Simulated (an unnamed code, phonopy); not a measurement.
# Iridium: zero-point energy against volume, fitted and tested on a withheld row

The database entry behind the starting cell differs from later determinations by our own check (0.1 to 0.3 % short, probably kX units), so it need not match the best structure at ambient conditions.

System: Iridium, 1 Ir in the cell, space group Fm-3m. From the study “Grüneisen parameters and expansion of Ir (Iridium, Fm-3m)”.

Method: DFT LDA, scalar-relativistic, plane waves, PAW; PAW set soft_1 (unnamed code). Settings shared by all rows: cutoff 420 eV. The q-mesh is coarse, and the expansion can converge slowly with it.

Results; the value marked ? is withheld:

```
volume (Å³/atom)  zero-point energy (meV/atom)
          13.416                        30.576
          13.624                        29.475
          13.832                        28.398
          14.039                        27.344
          14.246                             ?
          14.523                        24.963
```

What zero-point energy should the row at volume = 14.246 Å³/atom hold? Fit a suitable law to the other rows.

**Law.** The zero-point energy is half the sum of ħω, so with a mean Grüneisen parameter its logarithm is a straight line in u = ln(V/14.039). In symbols, ln E_zp = c0 + c1 u, with zero-point energy in meV/atom.

**Fit.** Least squares on 5 rows: the means are -0.0112714 for u and 3.33518 for ln E_zp; the sums about the means are Sxx = 0.00369493 and Sxy = -0.00946624. So c1 = Sxy/Sxx = -2.56196 and c0 = 3.33518 − c1 × (-0.0112714) = 3.3063.

```
volume (Å³/atom)          u  ln E_zp  computed      fit  computed − fit
          13.416  -0.045391   3.4202    30.576  30.6487         -0.0727
          13.624  -0.030006   3.3835    29.475  29.4641          0.0109
          13.832  -0.014854   3.3463    28.398  28.3423          0.0557
          14.039          0   3.3085    27.344  27.2840          0.0600
          14.523   0.033894   3.2174    24.963  25.0147         -0.0517
```

The slope gives a mean γ = −c1 = 2.56, weighted by frequency.

**Prediction.** At volume = 14.246 Å³/atom, u = 0.014637, the fit gives ln E_zp = 3.2688, so the law predicts 26.2798 meV/atom. The computed value is 26.311 meV/atom, 0.0312 above the prediction (0.1 % of it). The row lies between fitted rows, so this is an interpolation.

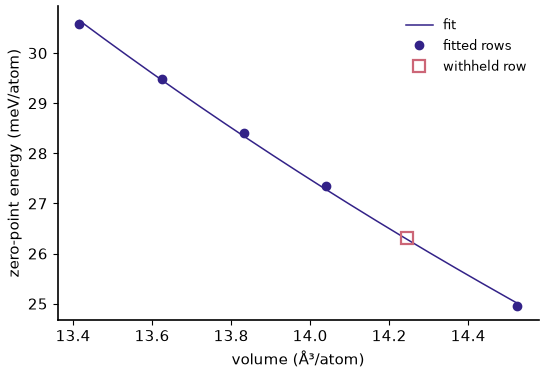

The rows, the fitted law and the withheld row.

Measured cost of this study's runs, whether or not they are used above (unnamed code, LDA, Ir, 1 atom, cutoff 420 eV), all on 8 threads of Arm Neoverse V1, shared host:

| run | k-mesh | q-mesh | runs | wall time |
| --- | --- | --- | --- | --- |
| SCF | 8×8×8 | – | 1 | 0.29 s |
| cell relaxation | 18×18×18 | – | 1 | 2.1 s |
| cell relaxation | 20×20×20 | – | 1 | 2.1 s |
| DFPT phonons | 20×20×20 | 4×4×4 | 6 | 80 to 87 s each |
| SCF | 20×20×20 | – | 5 | 0.62 to 0.79 s each |

[Logs are printed without paths, hosts, clocks, repeated set-up lines and the standing remarks that a program may print on its own settings, such as how far it seeks lower states.]

[Hosts, paths, dates, database ids (printed as entryN), source tags and the programs' standing remarks are cut or masked in the printed files.]

[A step with changed settings may run another functional than the one named; its input shows which.]
